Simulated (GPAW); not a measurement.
The Se K edge of atom 1 in MgSe (Fm-3m), with 6 Mg at 2.73 Å (octahedral, site symmetry m-3m), was computed in 2 ways: full core hole (charged cell) and no core hole. Program and functional: GPAW, revPBE, Gaussian full width 2.33 eV up to 4 eV, rising linearly to 3.5 eV at 25 eV; cells of 2 and 8 atoms (the run without a hole in the smaller).

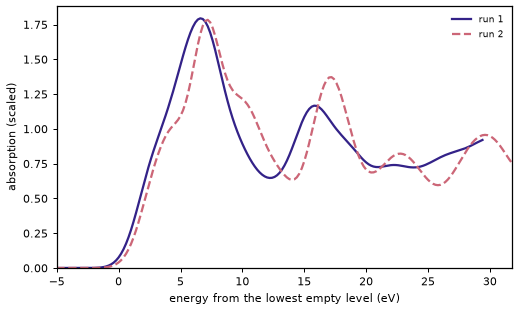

Each run is counted from its own lowest empty level or Fermi level and scaled to a mean of 1 over its first 20 eV.

The database entry behind the starting cell differs from later determinations by our own check (0.1 to 0.3 % short, probably kX units), so it need not match the best structure at ambient conditions.

**Question.** Which run is which?

Run 1: full core hole (charged cell) (area from −2 to 6 eV 5.3, main maxima 6.6 eV (1.79) and 15.8 eV (1.17)). Run 2: no core hole (area from −2 to 6 eV 4.2, main maxima 7.2 eV (1.78), 17.2 eV (1.37), 22.8 eV (0.82) and 29.6 eV (0.96)). With each curve scaled to its own mean, the area from −2 to 6 eV with the hole is 5.3 against 4.2, and the centre of weight from −1 to 20 eV moves by -0.5 eV: the hole pulls the absorber's empty states down.

What the underlying runs cost (GPAW, revPBE, MgSe, cutoff 430 eV), all on 4 MPI ranks of Intel Xeon Platinum 8488C (Sapphire Rapids), shared host:

| run | atoms | k-mesh | spectrum's k-mesh | empty bands | core hole | wall time |
| --- | --- | --- | --- | --- | --- | --- |
| SCF | 2 | 8×8×8 | – | – | – | 5.2 s |
| core-level spectrum | 2 | 8×8×8 | 6×6×6 | 27 | – | 8.8 s |
| core-level spectrum | 8 | 4×4×4 | 4×4×4 | 99 | FCH | 24 s |

[Hosts, paths, dates, database ids (printed as entryN), source tags and the programs' standing remarks are cut or masked in the printed files.]

[Lists of maxima count a maximum above −3 eV only where it reaches 4 % of the highest in the window and stands out from its surroundings by 2 % of it (1.5 % where it reaches 55 %); shoulders and weaker maxima are passed over, and of the rest the first, up to two pre-edge ones and the few strongest are named.]
